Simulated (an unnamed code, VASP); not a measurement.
# Cross-check of VGe3 between VASP and the unnamed code

Aim: how closely do two programs agree when they are given the same cell, functional and k mesh?

Program: the unnamed code. Level of theory: plane waves, with VASP 6.6.1 beside it; single point at PBE and single point at r2SCAN with rVV10. Results are calculated unless marked as measured.

The database entry behind the starting cell is an old determination (1944), so it need not match the best structure at ambient conditions.

## (1) The starting structure

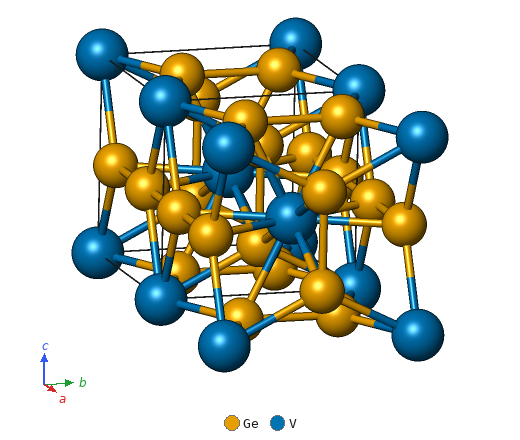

Start, viewed slightly off an axis; germanium orange, vanadium blue. 2×1×1 cells are drawn. Some periodic images of atoms are drawn too.

As a file:

```cif
data_structure
_symmetry_space_group_name_H-M 'P 1'
_symmetry_Int_Tables_number 1
_cell_length_a 4.7680
_cell_length_b 4.7680
_cell_length_c 4.7680
_cell_angle_alpha 90.000
_cell_angle_beta 90.000
_cell_angle_gamma 90.000
_cell_volume 108.39
loop_
_atom_site_label
_atom_site_type_symbol
_atom_site_fract_x
_atom_site_fract_y
_atom_site_fract_z
_atom_site_occupancy
Ge1 Ge 0.00000 0.50000 0.25000 1
Ge2 Ge 0.00000 0.50000 0.75000 1
Ge3 Ge 0.50000 0.25000 0.00000 1
Ge4 Ge 0.75000 0.00000 0.50000 1
Ge5 Ge 0.50000 0.75000 0.00000 1
Ge6 Ge 0.25000 0.00000 0.50000 1
V7 V 0.50000 0.50000 0.50000 1
V8 V 0.00000 0.00000 0.00000 1
```

## (2) VASP: single point, PBE

With cell and atoms fixed, the geometry can't cause a difference; cores, projectors, grids and the points listed under the comparison can.

Lines of VASP's logs that name or quote its potential files are left out.

Input file INCAR:

```
SYSTEM = VGe3
PREC = Accurate
ENCUT = 410
EDIFF = 1E-06
NELM = 100
ISMEAR = -1
SIGMA = 0.05
LREAL = .FALSE.
ALGO = Normal
GGA = PE
NBANDS = 72
ISPIN = 2
MAGMOM = 0 0 0 0 0 0 2 2
LMAXMIX = 4
LORBIT = 11
LWAVE = .FALSE.
LCHARG = .TRUE.
ISIF = 2
LELF = .TRUE.
LVHAR = .TRUE.
```

Input file POSCAR:

```
VGe3
1.0
    4.7680000000      0.0000000000      0.0000000000
    0.0000000000      4.7680000000      0.0000000000
    0.0000000000      0.0000000000      4.7680000000
Ge V
6 2
Direct
    0.0000000000      0.5000000000      0.2500000000
    0.0000000000      0.5000000000      0.7500000000
    0.5000000000      0.2500000000      0.0000000000
    0.7500000000      0.0000000000      0.5000000000
    0.5000000000      0.7500000000      0.0000000000
    0.2500000000      0.0000000000      0.5000000000
    0.5000000000      0.5000000000      0.5000000000
    0.0000000000      0.0000000000      0.0000000000
```

Input file KPOINTS:

```
Automatic mesh
0
Gamma
6 6 6
0 0 0
```

PAW data sets: Ge_d and V_sv (PBE family, release 64).

Run with:

```
> mpirun -np 4 vasp_std
```

Numbers of over 12 decimals in the logs are rounded to 6 here.

The log of the run:

```text
[banner, memory and clock lines left out]
running    4 mpi-ranks, on    1 nodes
 distrk:  each k-point on    4 cores,    1 groups
 distr:  one band on    1 cores,    4 groups

 POSCAR found type information on POSCAR GeV
 POSCAR found :  2 types and       8 ions
 LDA part: xc-table for (Slater+PW92), standard interpolation
 POSCAR, INCAR and KPOINTS ok, starting setup
 FFT: planning ... GRIDC
 FFT: planning ... GRID_SOFT
 FFT: planning ... GRID
 WAVECAR not read
 entering main loop
       N       E                     dE             d eps       ncg     rms          rms(c)
DAV:   1     0.134677555359E+04    0.13468E+04   -0.39019E+04  7464   0.385E+03
DAV:   2     0.215305070295E+03   -0.11315E+04   -0.10753E+04  5848   0.999E+02
DAV:   3    -0.245433338562E+02   -0.23985E+03   -0.23019E+03  5880   0.258E+02
DAV:   4    -0.441434172701E+02   -0.19600E+02   -0.19064E+02  6856   0.797E+01
DAV:   5    -0.446849114433E+02   -0.54149E+00   -0.53989E+00  6400   0.161E+01    0.293E+01
DAV:   6    -0.487696692082E+02   -0.40848E+01   -0.28792E+01  6112   0.266E+01    0.254E+01
DAV:   7    -0.421327070191E+02    0.66370E+01   -0.25974E+01  6088   0.285E+01    0.119E+01
DAV:   8    -0.415824601799E+02    0.55025E+00   -0.19007E+00  6032   0.570E+00    0.483E+00
DAV:   9    -0.415950507783E+02   -0.12591E-01   -0.14395E-01  6472   0.153E+00    0.213E+00
DAV:  10    -0.416107754794E+02   -0.15725E-01   -0.29698E-02  6296   0.717E-01    0.705E-01
DAV:  11    -0.416140863311E+02   -0.33109E-02   -0.74466E-03  6480   0.507E-01    0.150E-01
DAV:  12    -0.416142298830E+02   -0.14355E-03   -0.82325E-04  6336   0.147E-01    0.676E-02
DAV:  13    -0.416142750021E+02   -0.45119E-04   -0.71997E-05  6336   0.426E-02    0.340E-02
DAV:  14    -0.416142840909E+02   -0.90889E-05   -0.65592E-06  5728   0.139E-02    0.143E-02
DAV:  15    -0.416142854002E+02   -0.13092E-05   -0.22842E-06  4912   0.102E-02    0.454E-03
DAV:  16    -0.416142853081E+02    0.92085E-07   -0.31917E-07  3208   0.309E-03
   1 F= -.41614285E+02 E0= -.41593806E+02  d E =-.409579E-01  mag=     2.5786
```

From OUTCAR (step 2):

```text
ion  position               nearest neighbor table
   1  0.000  0.500  0.250-   2 2.38   2 2.38   8 2.67   7 2.67   8 2.67   7 2.67   4 2.92   5 2.92
                             4 2.92   6 2.92   6 2.92   3 2.92   5 2.92   3 2.92
   2  0.000  0.500  0.750-   1 2.38   1 2.38   8 2.67   7 2.67   8 2.67   7 2.67   4 2.92   5 2.92
                             4 2.92   6 2.92   6 2.92   3 2.92   5 2.92   3 2.92
   3  0.500  0.250  0.000-   5 2.38   5 2.38   8 2.67   7 2.67   7 2.67   8 2.67   4 2.92   4 2.92
                             6 2.92   1 2.92   6 2.92   1 2.92   2 2.92   2 2.92
   4  0.750  0.000  0.500-   6 2.38   6 2.38   8 2.67   8 2.67   7 2.67   7 2.67   3 2.92   3 2.92
                             5 2.92   5 2.92   1 2.92   2 2.92   1 2.92   2 2.92
   5  0.500  0.750  0.000-   3 2.38   3 2.38   8 2.67   7 2.67   7 2.67   8 2.67   1 2.92   4 2.92
                             6 2.92   4 2.92   6 2.92   1 2.92   2 2.92   2 2.92
   6  0.250  0.000  0.500-   4 2.38   4 2.38   8 2.67   8 2.67   7 2.67   7 2.67   3 2.92   3 2.92
                             5 2.92   1 2.92   1 2.92   2 2.92   5 2.92   2 2.92
   7  0.500  0.500  0.500-   1 2.67   2 2.67   3 2.67   4 2.67   5 2.67   6 2.67   3 2.67   5 2.67
                             4 2.67   6 2.67   1 2.67   2 2.67
   8  0.000  0.000  0.000-   1 2.67   2 2.67   3 2.67   4 2.67   5 2.67   6 2.67   4 2.67   6 2.67
                             1 2.67   2 2.67   3 2.67   5 2.67

  LATTYP: Found a simple cubic cell.
 ALAT       =     4.7680000000

 Subroutine GETGRP returns: Found 48 space group operations
 (whereof 24 operations were pure point group operations)

The static configuration has the point symmetry T_h .
 The point group associated with its full space group is O_h .

 Found     20 irreducible k-points:

   k-points           NKPTS =     20   k-points in BZ     NKDIM =     20   number of bands    NBANDS=     72

   dimension x,y,z NGX =    32 NGY =   32 NGZ =   32
   dimension x,y,z NGXF=    64 NGYF=   64 NGZF=   64

   ENCUT  =  410.0 eV  30.13 Ry    5.49 a.u.   7.87  7.87  7.87*2*pi/ulx,y,z

   NELECT =     110.0000    total number of electrons

 k-points in reciprocal lattice and weights: Automatic mesh
   0.00000000  0.00000000  0.00000000       0.005
   0.16666667  0.00000000  0.00000000       0.028
   0.33333333  0.00000000  0.00000000       0.028
   0.50000000  0.00000000  0.00000000       0.014
   0.16666667  0.16666667  0.00000000       0.056
   0.33333333  0.16666667  0.00000000       0.111
   0.50000000  0.16666667  0.00000000       0.056
   0.33333333  0.33333333  0.00000000       0.056
   0.50000000  0.33333333  0.00000000       0.056
[...]
0.50000000  0.50000000  0.33333333       0.028
   0.50000000  0.50000000  0.50000000       0.005

 average (electrostatic) potential at core
       1 -68.8338       2 -68.8338       3 -68.8338       4 -68.8338       5 -68.8338
       6 -68.8338       7 -69.4758       8 -69.4758

 E-fermi :  10.6950

 spin component 1
 k-point     1 :       0.0000    0.0000    0.0000
  band No.  band energies     occupation
    ...
     52       8.2355      1.00000
     53       8.2355      1.00000
     54       9.7279      1.00000
     55       9.7279      1.00000
     56       9.7279      1.00000
     57      11.4716      0.00000
     58      11.4716      0.00000
     59      11.4716      0.00000
     60      12.1502      0.00000
     61      12.1502      0.00000
    ...

 k-point     2 :       0.1667    0.0000    0.0000
  band No.  band energies     occupation
    ...
     53       9.5203      1.00000
     54       9.5461      1.00000
     55       9.8225      1.00000
     56       9.8225      1.00000
     57      10.0969      0.99999
     58      11.2894      0.00001
     59      11.2894      0.00001
     60      12.0862      0.00000
     61      12.1200      0.00000
     62      12.3470      0.00000
    ...

 k-point     3 :       0.3333    0.0000    0.0000
  band No.  band energies     occupation
    ...
     52       9.0656      1.00000
     53       9.9922      1.00000
     54       9.9922      1.00000
     55      10.5589      0.93836
     56      10.5589      0.93836
     57      11.0508      0.00081
     58      11.0508      0.00081
     59      11.1717      0.00007
     60      12.0274      0.00000
     61      12.2485      0.00000
    ...

 k-point     4 :       0.5000    0.0000    0.0000
  band No.  band energies     occupation
    ...
     52       8.4556      1.00000
     53      10.3288      0.99934
     54      10.3288      0.99934
     55      10.3751      0.99834
     56      10.3751      0.99834
     57      11.8363      0.00000
     58      11.8363      0.00000
     59      11.8839      0.00000
     60      11.8839      0.00000
     61      12.9036      0.00000
    ...

 k-point     5 :       0.1667    0.1667    0.0000
  band No.  band energies     occupation
    ...
     53       9.8555      1.00000
     54       9.8737      1.00000
     55       9.9774      1.00000
     56       9.9794      1.00000
     57      10.1924      0.99996
     58      10.7221      0.36787
     59      11.1301      0.00017
     60      12.0579      0.00000
     61      12.0841      0.00000
     62      12.6547      0.00000
    ...

 k-point     6 :       0.3333    0.1667    0.0000
  band No.  band energies     occupation
    ...
     51       8.6249      1.00000
     52       8.8225      1.00000
     53       9.6838      1.00000
     54      10.0373      1.00000
     55      10.0818      1.00000
     56      10.7169      0.39237
     57      10.8227      0.07215
     58      11.1873      0.00005
     59      11.6542      0.00000
     60      12.0700      0.00000
    ...

  Total       19.0437841     19.0437841     19.0437841      0.0000000      0.0000000      0.0000000
  in kB      281.4848934    281.4848934    281.4848934      0.0000000      0.0000000      0.0000000
  external PRESSURE =     281.4848934 kB  Pullay stress =       0.0000000 kB

  energy-cutoff  :      410.00
  volume of cell :      108.39
      direct lattice vectors                 reciprocal lattice vectors
     4.768000000  0.000000000  0.000000000     0.209731544  0.000000000  0.000000000
     0.000000000  4.768000000  0.000000000     0.000000000  0.209731544  0.000000000
     0.000000000  0.000000000  4.768000000     0.000000000  0.000000000  0.209731544

 POSITION                                       TOTAL-FORCE (eV/Angst)
 -----------------------------------------------------------------------------------
      0.00000      2.38400      1.19200         0.000000      0.000000      0.000000
      0.00000      2.38400      3.57600        -0.000000      0.000000     -0.000000
      2.38400      1.19200      0.00000         0.000000     -0.000000      0.000000
      3.57600      0.00000      2.38400        -0.000000      0.000000     -0.000000
      2.38400      3.57600      0.00000        -0.000000      0.000000      0.000000
      1.19200      0.00000      2.38400         0.000000     -0.000000     -0.000000
      2.38400      2.38400      2.38400        -0.000000     -0.000000      0.000000
      0.00000      0.00000      0.00000        -0.000000     -0.000000      0.000000
 -----------------------------------------------------------------------------------
    total drift:                                0.000000     -0.000000      0.000000

  FREE ENERGIE OF THE ION-ELECTRON SYSTEM (eV)
  ---------------------------------------------------
  free  energy   TOTEN  =       -41.6142853081 eV

  energy  without entropy=      -41.5733273850  energy(sigma->0) =      -41.59380635

 total charge
# of ion       s       p       d       tot
------------------------------------------
    1        1.175   1.255  10.115  12.546
    2        1.175   1.255  10.115  12.546
    3        1.175   1.255  10.115  12.546
    4        1.175   1.255  10.115  12.546
    5        1.175   1.255  10.115  12.546
    6        1.175   1.255  10.115  12.546
    7        2.238   6.192   3.259  11.689
    8        2.238   6.192   3.259  11.689
--------------------------------------------------
tot         11.530  19.915  67.209  98.653

 magnetization (x)
# of ion       s       p       d       tot
------------------------------------------
    1       -0.012  -0.002   0.007  -0.007
    2       -0.012  -0.002   0.007  -0.007
    3       -0.012  -0.002   0.007  -0.007
    4       -0.012  -0.002   0.007  -0.007
    5       -0.012  -0.002   0.007  -0.007
    6       -0.012  -0.002   0.007  -0.007
    7        0.017   0.022   1.112   1.151
    8        0.017   0.022   1.112   1.151
--------------------------------------------------
tot         -0.040   0.030   2.268   2.258

[... 6 further parts left out ...]
```

The run ends at a pressure of 28.15 GPa.

(Continued in part 2 of 2.)

[Lines on the potential files, build, host, timing and source positions are cut from VASP's logs without a mark.]

[Logs are printed without paths, hosts, clocks, repeated set-up lines and the standing remarks that a program may print on its own settings, such as how far it seeks lower states.]

[Hosts, paths, dates, database ids (printed as entryN), source tags and the programs' standing remarks are cut or masked in the printed files.]
